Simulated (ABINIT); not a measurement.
# GaSe (R3m): zone-centre phonons

Aim: the zone-centre modes of GaSe (R3m).

Program: ABINIT 10.8.3. Level of theory: DFT LDA, scalar-relativistic, plane waves, HGH norm-conserving pseudopotentials. Results are calculated unless marked as measured.

## (1) The structure

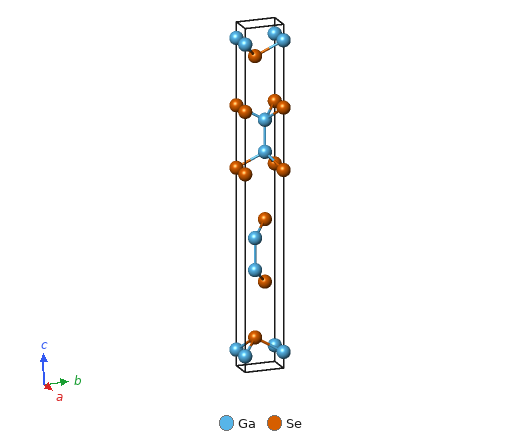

The cell as given, slightly off an axis (gallium blue, selenium orange). This picture shows the conventional cell, with its axes. Bonds to atoms that aren't drawn are left out. Some periodic images of atoms are drawn too.

## (2) A probe with smearing

A first run with smearing and empty bands tells whether the crystal has a gap, which decides between fixed occupations and smearing later on.

File probe.abi:

```
# ground state
tolvrs 1.0d-08
prtden 1
prtwf 1

# basis, mesh and filling
ecut 20.0
ixc 7
ngkpt 6 6 6
nshiftk 1
shiftk 0.0 0.0 0.0
istwfk *1
occopt 7
tsmear 0.005
nband 15
nstep 100
diemac 9.0
prtebands 0
prtgsr 0
useylm 1

# cell and atoms
acell 16.95705959 16.95705959 16.95705959
rprim 
    0.210300834 0.1214172431 0.9700677359
    -0.210300834 0.1214172431 0.9700677359
    0.0 -0.2428344862 0.9700677359
ntypat 2
znucl 31 34
natom 4
typat 1 1 2 2
xred 
    0.9531865600 0.9531865600 0.9531865600
    0.0464604800 0.0464604800 0.0464604800
    0.2423276300 0.2423276300 0.2423276300
    0.4240253300 0.4240253300 0.4240253300
pp_dirpath "./pseudo"
pseudos "Ga.hgh, Se.hgh"
```

Launch:

```bash
$ OMP_NUM_THREADS=1 mpirun -n 8 abinit probe.abi > probe.log
```

Numbers of over 12 decimals in the logs are rounded to 6 here.

probe.abo, the main output file:

```text
[banners, grids, parts of the stress and lines that vanish by symmetry left out]
- input  file    -> probe.abi
- output file    -> probe.abo
- root for input  files -> probei
[...]
Symmetries : space group R3 m (#160); Bravais hR (rhombohedral)
[...]
mpw =        3123          nfft =      373248          nkpt =          32
[...]
== DATASET  1 ==================================================================
[...]
cutoff_energies: {ecut:  20.0, pawecutdg:  -1.0, }
[...]
Exchange-correlation functional for the present dataset will be:
  LDA: Perdew-Wang 92 LSD fit to Ceperley-Alder data - ixc=7
[...]
ETOT  1  -23.558264501587    -2.356E+01 1.532E-02 1.027E+03
 ETOT  2  -23.584619277355    -2.635E-02 1.686E-03 5.565E+02
 ETOT  3  -23.591699195190    -7.080E-03 1.461E-04 4.781E+00
 ETOT  4  -23.591798819829    -9.962E-05 1.080E-04 2.583E+00
 ETOT  5  -23.591820570763    -2.175E-05 2.711E-05 5.231E-02
[...]
ETOT  9  -23.591821185815    -3.691E-11 1.490E-05 1.067E-07
 ETOT 10  -23.591821185816    -1.215E-12 1.761E-05 3.893E-09
 At SCF step   10       vres2   =  3.89E-09 < tolvrs=  1.00E-08 =>converged.
[...]
sigma(1 1)=  1.64730808E-04  sigma(3 2)=  0.00000000E+00
  sigma(2 2)=  1.64730808E-04  sigma(3 1)=  0.00000000E+00
  sigma(3 3)=  1.61615154E-04  sigma(2 1)=  0.00000000E+00
[...]
convergence: {deltae: -1.215E-12, res2:  3.893E-09, residm:  1.761E-05, diffor: null, }
etotal    :  -2.35918212E+01
[...]
sigma(1 1)=  1.64730808E-04  sigma(3 2)=  0.00000000E+00
  sigma(2 2)=  1.64730808E-04  sigma(3 1)=  0.00000000E+00
  sigma(3 3)=  1.61615154E-04  sigma(2 1)=  0.00000000E+00
[...]
- sigma(1 1)=  4.84654769E+00  sigma(3 2)=  0.00000000E+00
- sigma(2 2)=  4.84654770E+00  sigma(3 1)=  0.00000000E+00
- sigma(3 3)=  4.75488200E+00  sigma(2 1)=  0.00000000E+00
[...]
fcart     -1.6296253486E-18  7.7924708273E-19  1.1379217036E-03
           strten      1.6473080782E-04  1.6473080824E-04  1.6161515421E-04
================================================================================

[key lines of the parts left out:]
pressure_GPa:  -4.8160E+00
```

Wall time 21 s (8 MPI ranks of Arm Neoverse V2, shared host); 2.8 min of CPU time.

Read from the output:

| Quantity | Value |
| --- | --- |
| volume per atom | 26.85 Å³ |
| pressure | -4.816 GPa |
| gap on the k-mesh | 1.208 eV |

A gap of 1.2 eV opens on this mesh, so the crystal is taken as an insulator; the printed pressure holds the stress of the finite basis too.

## (3) Relaxing the cell and atoms

The harmonic expansion needs vanishing forces, and a free crystal bears no stress, so cell and atoms are brought to rest. Stress is more sensitive to the basis than forces are: the last 3 Ha under the cutoff are smoothed with ecutsm, and the cutoff is raised above that of the later runs.

File relax.abi:

```
# relaxation
ionmov 2
optcell 2
dilatmx 1.08
ntime 40
tolmxf 1.0d-05
tolvrs 1.0d-14
prtwf 0
prtden 0
chksymtnons 0

# basis, mesh and filling
ecut 26.0
ecutsm 3.0
ixc 7
ngkpt 6 6 6
nshiftk 1
shiftk 0.0 0.0 0.0
istwfk *1
occopt 1
nband 9
nstep 100
diemac 9.0
prtebands 0
prtgsr 0
useylm 1

# cell and atoms
acell 16.95705959 16.95705959 16.95705959
rprim 
    0.210300834 0.1214172431 0.9700677359
    -0.210300834 0.1214172431 0.9700677359
    0.0 -0.2428344862 0.9700677359
ntypat 2
znucl 31 34
natom 4
typat 1 1 2 2
xred 
    0.9531865600 0.9531865600 0.9531865600
    0.0464604800 0.0464604800 0.0464604800
    0.2423276300 0.2423276300 0.2423276300
    0.4240253300 0.4240253300 0.4240253300
pp_dirpath "./pseudo"
pseudos "Ga.hgh, Se.hgh"
```

Launch:

```bash
$ OMP_NUM_THREADS=1 mpirun -n 8 abinit relax.abi > relax.log
```

relax.abo, the main output file:

```text
[banners, grids, parts of the stress and lines that vanish by symmetry left out]
- input  file    -> relax.abi
- output file    -> relax.abo
- root for input  files -> relaxi
[...]
Symmetries : space group R3 m (#160); Bravais hR (rhombohedral)
[...]
mpw =        5803          nfft =      729000          nkpt =          32
[...]
== DATASET  1 ==================================================================
[...]
cutoff_energies: {ecut:  26.0, pawecutdg:  -1.0, }
[...]
Exchange-correlation functional for the present dataset will be:
  LDA: Perdew-Wang 92 LSD fit to Ceperley-Alder data - ixc=7
[...]
ETOT  1  -23.558911110428    -2.356E+01 2.070E-02 1.947E+03
 ETOT  2  -23.589311001390    -3.040E-02 2.739E-05 9.953E+02
 ETOT  3  -23.595841136854    -6.530E-03 9.229E-05 1.051E+01
 ETOT  4  -23.595956125397    -1.150E-04 2.241E-06 4.802E+00
 ETOT  5  -23.595976396065    -2.027E-05 1.903E-07 1.158E-01
[...]
At SCF step   15       vres2   =  3.53E-15 < tolvrs=  1.00E-14 =>converged.
[...]
sigma(1 1)=  1.38905634E-04  sigma(3 2)=  0.00000000E+00
  sigma(2 2)=  1.38905635E-04  sigma(3 1)=  0.00000000E+00
  sigma(3 3)=  1.34603905E-04  sigma(2 1)=  0.00000000E+00
[...]
convergence: {deltae: -7.390E-13, res2:  3.534E-15, residm:  1.267E-19, diffor: null, }
etotal    :  -2.35959772E+01
[...]
ETOT  1  -23.596436286412    -2.360E+01 6.960E-03 1.505E+02
[...]
At SCF step   14       vres2   =  7.83E-16 < tolvrs=  1.00E-14 =>converged.
[...]
sigma(1 1)=  1.18225169E-04  sigma(3 2)=  0.00000000E+00
  sigma(2 2)=  1.18225170E-04  sigma(3 1)=  0.00000000E+00
  sigma(3 3)=  1.15078655E-04  sigma(2 1)=  0.00000000E+00
[...]
convergence: {deltae: -3.695E-13, res2:  7.833E-16, residm:  7.224E-21, diffor: null, }
etotal    :  -2.35972271E+01
[...]
ETOT  1  -23.580779053011    -2.358E+01 2.396E-01 3.858E+03
[...]
At SCF step   14       vres2   =  5.96E-15 < tolvrs=  1.00E-14 =>converged.
[...]
sigma(1 1)= -9.05421551E-06  sigma(3 2)=  0.00000000E+00
  sigma(2 2)= -9.05421508E-06  sigma(3 1)=  0.00000000E+00
  sigma(3 3)= -5.05364063E-06  sigma(2 1)=  0.00000000E+00
[...]
convergence: {deltae: -1.158E-12, res2:  5.958E-15, residm:  1.058E-19, diffor: null, }
etotal    :  -2.35999614E+01
[...]
ETOT  1  -23.599567195669    -2.360E+01 2.536E-08 9.952E+01
[...]
At SCF step   13       vres2   =  1.06E-15 < tolvrs=  1.00E-14 =>converged.
[...]
sigma(1 1)=  5.25287813E-06  sigma(3 2)=  0.00000000E+00
  sigma(2 2)=  5.25287856E-06  sigma(3 1)=  0.00000000E+00
  sigma(3 3)=  5.27232130E-06  sigma(2 1)=  0.00000000E+00
[...]
convergence: {deltae:  1.254E-12, res2:  1.059E-15, residm:  4.618E-21, diffor: null, }
etotal    :  -2.36000622E+01
[...]
ETOT  1  -23.599479299443    -2.360E+01 2.260E-09 1.237E+02
[...]
sigma(1 1)=  1.31204417E-05  sigma(3 2)=  0.00000000E+00
  sigma(2 2)=  1.31204421E-05  sigma(3 1)=  0.00000000E+00
[...]
convergence: {deltae:  1.286E-12, res2:  2.231E-15, residm:  1.518E-21, diffor: null, }
etotal    :  -2.36001628E+01
[...]
ETOT  1  -23.599919080507    -2.360E+01 8.909E-04 4.180E+01
[...]
convergence: {deltae:  2.736E-13, res2:  7.329E-15, residm:  3.841E-20, diffor: null, }
etotal    :  -2.36002130E+01
[...]
ETOT  1  -23.600189702609    -2.360E+01 2.118E-02 3.930E+00
[...]
convergence: {deltae: -4.086E-13, res2:  3.206E-15, residm:  1.741E-20, diffor: null, }
etotal    :  -2.36002345E+01
[...]
ETOT  1  -23.600169854156    -2.360E+01 2.464E-01 8.314E+00
[...]
convergence: {deltae: -1.823E-12, res2:  3.454E-16, residm:  2.140E-21, diffor: null, }
etotal    :  -2.36002681E+01
[...]
ETOT  1  -23.600138475268    -2.360E+01 6.856E-04 1.749E+01
[...]
convergence: {deltae: -1.144E-12, res2:  1.602E-15, residm:  3.205E-21, diffor: null, }
etotal    :  -2.36003115E+01
[...]
ETOT  1  -23.600155571564    -2.360E+01 4.070E+04 2.610E+01
[...]
convergence: {deltae:  1.101E-13, res2:  1.619E-16, residm:  2.350E-21, diffor: null, }
etotal    :  -2.36003568E+01
[...]
convergence: {deltae:  6.395E-14, res2:  1.479E-15, residm:  3.540E-21, diffor: null, }
etotal    :  -2.36003949E+01
[...]
convergence: {deltae: -1.631E-12, res2:  7.305E-15, residm:  6.323E-21, diffor: null, }
etotal    :  -2.36004401E+01
[...]
convergence: {deltae:  4.619E-13, res2:  1.239E-15, residm:  1.252E-21, diffor: null, }
etotal    :  -2.36005317E+01
[...]
convergence: {deltae:  9.628E-13, res2:  5.604E-15, residm:  8.284E-21, diffor: null, }
etotal    :  -2.36007725E+01
[...]
convergence: {deltae:  2.345E-13, res2:  3.405E-16, residm:  3.304E-21, diffor: null, }
etotal    :  -2.36012391E+01
[...]
convergence: {deltae:  4.299E-13, res2:  1.211E-15, residm:  5.363E-19, diffor: null, }
etotal    :  -2.36014530E+01
[...]
convergence: {deltae: -4.974E-13, res2:  6.268E-15, residm:  5.723E-20, diffor: null, }
etotal    :  -2.36016938E+01
[...]
convergence: {deltae: -2.593E-13, res2:  9.085E-15, residm:  5.599E-19, diffor: null, }
etotal    :  -2.36016932E+01
[...]
ETOT  1  -23.601431824898    -2.360E+01 8.004E-08 4.381E+01
[...]
convergence: {deltae: -5.329E-13, res2:  4.098E-15, residm:  1.179E-18, diffor: null, }
etotal    :  -2.36017014E+01
[...]
ETOT  1  -23.601701407687    -2.360E+01 6.533E-04 6.359E-03
[...]
convergence: {deltae: -5.187E-13, res2:  3.510E-15, residm:  2.401E-20, diffor: null, }
etotal    :  -2.36017015E+01
[...]
ETOT  1  -23.601701309759    -2.360E+01 6.963E-08 2.338E-02
[...]
convergence: {deltae:  1.350E-13, res2:  7.729E-16, residm:  6.407E-21, diffor: null, }
etotal    :  -2.36017015E+01
[...]
ETOT  1  -23.601701436453    -2.360E+01 8.337E-08 3.441E-03
[...]
convergence: {deltae: -6.288E-13, res2:  4.910E-15, residm:  9.904E-19, diffor: null, }
etotal    :  -2.36017015E+01
[...]
ETOT  1  -23.601701455521    -2.360E+01 4.386E-11 5.562E-04
[...]
At SCF step    9       vres2   =  3.38E-15 < tolvrs=  1.00E-14 =>converged.
[...]
sigma(2 2)= -3.76489664E-08  sigma(3 1)=  0.00000000E+00
  sigma(3 3)=  1.38793264E-08  sigma(2 1)=  0.00000000E+00
[...]
convergence: {deltae: -9.663E-13, res2:  3.384E-15, residm:  4.524E-19, diffor: null, }
etotal    :  -2.36017015E+01
[...]
ETOT  1  -23.601701457023    -2.360E+01 3.791E-11 6.026E-04
[...]
ETOT  8  -23.601701461562     2.082E-12 7.271E-18 1.986E-13
 ETOT  9  -23.601701461564    -2.277E-12 3.996E-19 3.051E-15
 At SCF step    9       vres2   =  3.05E-15 < tolvrs=  1.00E-14 =>converged.
[...]
sigma(1 1)= -1.98439797E-08  sigma(3 2)=  0.00000000E+00
  sigma(2 2)= -1.98434673E-08  sigma(3 1)=  0.00000000E+00
  sigma(3 3)=  1.34504678E-08  sigma(2 1)=  0.00000000E+00
[...]
convergence: {deltae: -2.277E-12, res2:  3.051E-15, residm:  3.996E-19, diffor: null, }
etotal    :  -2.36017015E+01
[...]
At Broyd/MD step  24, gradients are converged :
[...]
sigma(1 1)= -1.98439797E-08  sigma(3 2)=  0.00000000E+00
  sigma(2 2)= -1.98434673E-08  sigma(3 1)=  0.00000000E+00
  sigma(3 3)=  1.34504678E-08  sigma(2 1)=  0.00000000E+00
[...]
- sigma(1 1)= -5.83830039E-04  sigma(3 2)=  0.00000000E+00
- sigma(2 2)= -5.83814964E-04  sigma(3 1)=  0.00000000E+00
- sigma(3 3)=  3.95726425E-04  sigma(2 1)=  0.00000000E+00
[...]
fcart      6.0168260864E-22 -2.3143939479E-23 -1.4326936368E-06
           strten     -1.9843979687E-08 -1.9843467281E-08  1.3450467805E-08
================================================================================

[key lines of the parts left out:]
pressure_GPa:   2.5731E-04
Total energy (etotal) [Ha]= -2.36017014615642E+01
```

It took 14 min on 8 MPI ranks.

The steps of the relaxation (22 of 24):

```tsv
step	energy less that of the first step (eV)	largest force (eV/Å)	volume (Å³)
1	0.0000	0.4114	107.38
2	-0.0340	0.3016	106.06
3	-0.1084	0.2815	99.42
4	-0.1112	0.1978	99.89
5	-0.1139	0.1131	99.90
6	-0.1153	0.0789	99.52
8	-0.1168	0.1285	98.70
9	-0.1179	0.1146	98.17
10	-0.1192	0.0700	97.78
11	-0.1202	0.0200	97.66
12	-0.1214	0.0272	97.60
13	-0.1239	0.0850	97.32
14	-0.1305	0.1688	96.16
15	-0.1432	0.2586	92.87
16	-0.1490	0.2052	92.24
17	-0.1556	0.0214	91.32
19	-0.1558	0.0051	90.94
20	-0.1558	0.0016	90.94
21	-0.1558	0.0012	90.93
22	-0.1558	0.0009	90.93
23	-0.1558	0.0006	90.93
24	-0.1558	0.0002	90.93
```

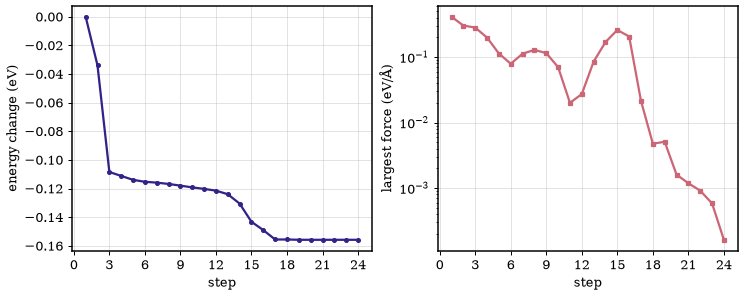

Energy and largest force along the relaxation.

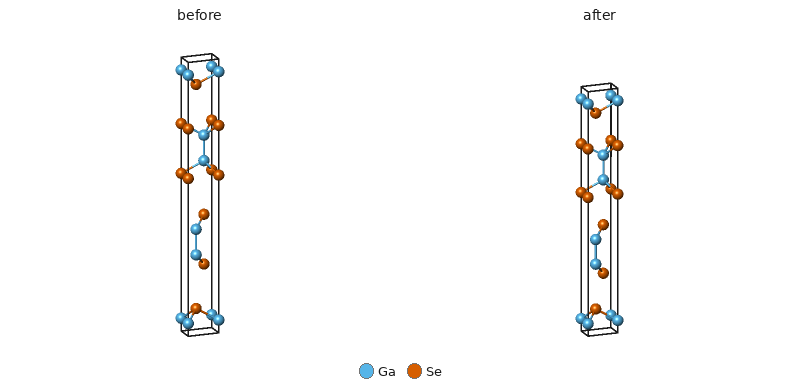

The structure before and after the relaxation, drawn at the same scale. Bonds to atoms that aren't drawn are left out.

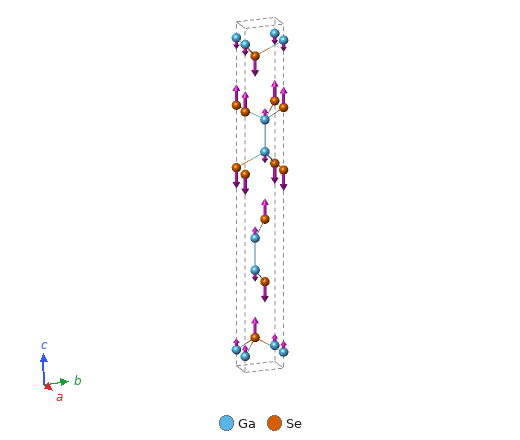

Displacements in the relaxation, exaggerated, measured against the changing cell; the longest in the cell stands for 0.20 Å. Bonds to atoms that aren't drawn are left out. Some periodic images of atoms are drawn too.

```tsv
conventional cell, symmetrised	before	after	change
a (Å)	3.774	3.676	-2.6 %
b (Å)	3.774	3.676	-2.6 %
c (Å)	26.114	23.307	-10.8 %
volume (Å³/atom)	26.85	22.73	-15.3 %
```

The atoms that moved most (Å, as changes of fractional coordinates times the final cell):

```tsv
atom	dx	dy	dz	length
Se4	0.000	0.000	0.198	0.198
Se3	0.000	0.000	-0.198	0.198
Ga1	0.000	0.000	-0.090	0.090
Ga2	0.000	0.000	0.089	0.089
```

Final coordinates:

```xyz
4
Lattice="1.8382 1.0613 7.7689 -1.8382 1.0613 7.7689 0.0000 -2.1225 7.7689" Properties=species:S:1:pos:R:3 pbc="T T T"
Ga    0.0000    0.0000   22.1258
Ga    0.0000    0.0000    1.1722
Se    0.0000    0.0000    5.4500
Se    0.0000    0.0000   10.0808
```

Read from the output:

* volume per atom: 22.73 Å³
* pressure: 2.57e-4 GPa

The volume changes by -15.3 % in this run and stands -15.3 % from the first cell.

## (4) Self-consistent run for the response

First-order wavefunctions inherit every error of the ground state, hence the very tight tolvrs. The mesh is shifted off Γ, since shifted meshes converge sums over the zone faster.

File gs.abi:

```
# ground state
tolvrs 1.0d-16
prtden 1
prtwf 1

# basis, mesh and filling
ecut 20.0
ixc 7
ngkpt 6 6 6
nshiftk 1
shiftk 0.5 0.5 0.5
istwfk *1
occopt 1
nband 9
nstep 100
diemac 9.0
prtebands 0
prtgsr 0
useylm 1

# cell and atoms
acell 15.21912066 15.21912066 15.21912066
rprim 
    0.2282406429 0.1317747966 0.9646458479
    -0.2282406429 0.1317747966 0.9646458479
    0.0 -0.2635495932 0.9646458479
ntypat 2
znucl 31 34
natom 4
typat 1 1 2 2
xred 
    0.9493339473 0.9493339473 0.9493339473
    0.0502965256 0.0502965256 0.0502965256
    0.2338402607 0.2338402607 0.2338402607
    0.4325292664 0.4325292664 0.4325292664
pp_dirpath "./pseudo"
pseudos "Ga.hgh, Se.hgh"
```

Launch:

```bash
$ OMP_NUM_THREADS=1 mpirun -n 8 abinit gs.abi > gs.log
```

gs.abo, the main output file:

```text
[banners, grids, parts of the stress and lines that vanish by symmetry left out]
- input  file    -> gs.abi
- output file    -> gs.abo
- root for input  files -> gsi
[...]
Symmetries : space group R3 m (#160); Bravais hR (rhombohedral)
[...]
mpw =        2632          nfft =      262144          nkpt =          28
[...]
== DATASET  1 ==================================================================
[...]
cutoff_energies: {ecut:  20.0, pawecutdg:  -1.0, }
[...]
Exchange-correlation functional for the present dataset will be:
  LDA: Perdew-Wang 92 LSD fit to Ceperley-Alder data - ixc=7
[...]
ETOT  1  -23.569301449482    -2.357E+01 3.869E-02 5.561E+02
 ETOT  2  -23.593005660364    -2.370E-02 7.575E-05 2.396E+02
 ETOT  3  -23.597368364572    -4.363E-03 7.710E-05 5.142E+00
 ETOT  4  -23.597496101960    -1.277E-04 2.156E-06 2.956E-01
 ETOT  5  -23.597500654840    -4.553E-06 9.537E-08 3.626E-03
[...]
ETOT 14  -23.597500771405     2.878E-13 2.255E-18 2.480E-15
 ETOT 15  -23.597500771406    -5.045E-13 2.375E-19 8.471E-17
 At SCF step   15       vres2   =  8.47E-17 < tolvrs=  1.00E-16 =>converged.
[...]
sigma(1 1)=  3.08029490E-05  sigma(3 2)=  0.00000000E+00
  sigma(2 2)=  3.08029494E-05  sigma(3 1)=  0.00000000E+00
  sigma(3 3)=  3.18844896E-05  sigma(2 1)=  0.00000000E+00
[...]
convergence: {deltae: -5.045E-13, res2:  8.471E-17, residm:  2.375E-19, diffor: null, }
etotal    :  -2.35975008E+01
[...]
sigma(1 1)=  3.08029490E-05  sigma(3 2)=  0.00000000E+00
  sigma(2 2)=  3.08029494E-05  sigma(3 1)=  0.00000000E+00
  sigma(3 3)=  3.18844896E-05  sigma(2 1)=  0.00000000E+00
[...]
- sigma(1 1)=  9.06254046E-01  sigma(3 2)=  0.00000000E+00
- sigma(2 2)=  9.06254059E-01  sigma(3 1)=  0.00000000E+00
- sigma(3 3)=  9.38074071E-01  sigma(2 1)=  0.00000000E+00
[...]
fcart     -2.0372925927E-20  1.7735715238E-20  7.8791616522E-05
           strten      3.0802948952E-05  3.0802949378E-05  3.1884489618E-05
================================================================================

[key lines of the parts left out:]
pressure_GPa:  -9.1686E-01
```

Elapsed: 8.9 s, on 8 MPI ranks; 71 s of CPU time.

This step gave:

```
pressure : -0.9169 GPa
```

The cell stands at -0.92 GPa: the relaxation ran with a smoothed and higher cutoff and on another k mesh.

## (5) Empty bands

Empty bands on the ground state's density check that the gap assumed so far is there in this cell.

File gap.abi:

```
# empty bands on the ground state's density
iscf -2
getden_filepath "gso_DEN"
tolwfr 1.0d-12
nbdbuf 2
prtwf 0

# basis, mesh and filling
ecut 20.0
ixc 7
ngkpt 6 6 6
nshiftk 1
shiftk 0.0 0.0 0.0
istwfk *1
occopt 1
nband 13
nstep 100
diemac 9.0
prtebands 0
prtgsr 0
useylm 1

# cell and atoms
acell 15.21912066 15.21912066 15.21912066
rprim 
    0.2282406429 0.1317747966 0.9646458479
    -0.2282406429 0.1317747966 0.9646458479
    0.0 -0.2635495932 0.9646458479
ntypat 2
znucl 31 34
natom 4
typat 1 1 2 2
xred 
    0.9493339473 0.9493339473 0.9493339473
    0.0502965256 0.0502965256 0.0502965256
    0.2338402607 0.2338402607 0.2338402607
    0.4325292664 0.4325292664 0.4325292664
pp_dirpath "./pseudo"
pseudos "Ga.hgh, Se.hgh"
```

Launch:

```bash
$ OMP_NUM_THREADS=1 mpirun -n 8 abinit gap.abi > gap.log
```

gap.abo, the main output file:

```text
[banners, grids, parts of the stress and lines that vanish by symmetry left out]
- input  file    -> gap.abi
- output file    -> gap.abo
- root for input  files -> gapi
[...]
Symmetries : space group R3 m (#160); Bravais hR (rhombohedral)
[...]
mpw =        2633          nfft =      262144          nkpt =          32
[...]
== DATASET  1 ==================================================================
[...]
cutoff_energies: {ecut:  20.0, pawecutdg:  -1.0, }
[...]
Exchange-correlation functional for the present dataset will be:
  LDA: Perdew-Wang 92 LSD fit to Ceperley-Alder data - ixc=7
[...]
-outvars: echo values of variables after computation
            acell      1.5219120660E+01  1.5219120660E+01  1.5219120660E+01 Bohr
================================================================================
```

Elapsed: 4.2 s, on 8 MPI ranks.

Numbers from this step:

- gap on the k-mesh: 1.007 eV

In this cell the gap on the mesh is 1.0 eV, indirect (smallest direct 1.1 eV), so fixed occupations hold.

[end of part 1 of 3]

[Host names and launcher messages were left out of these logs when they were recorded.]

[Logs are printed without paths, hosts, clocks, repeated set-up lines and the standing remarks that a program may print on its own settings, such as how far it seeks lower states.]

[Hosts, paths, dates, database ids (printed as entryN), source tags and the programs' standing remarks are cut or masked in the printed files.]
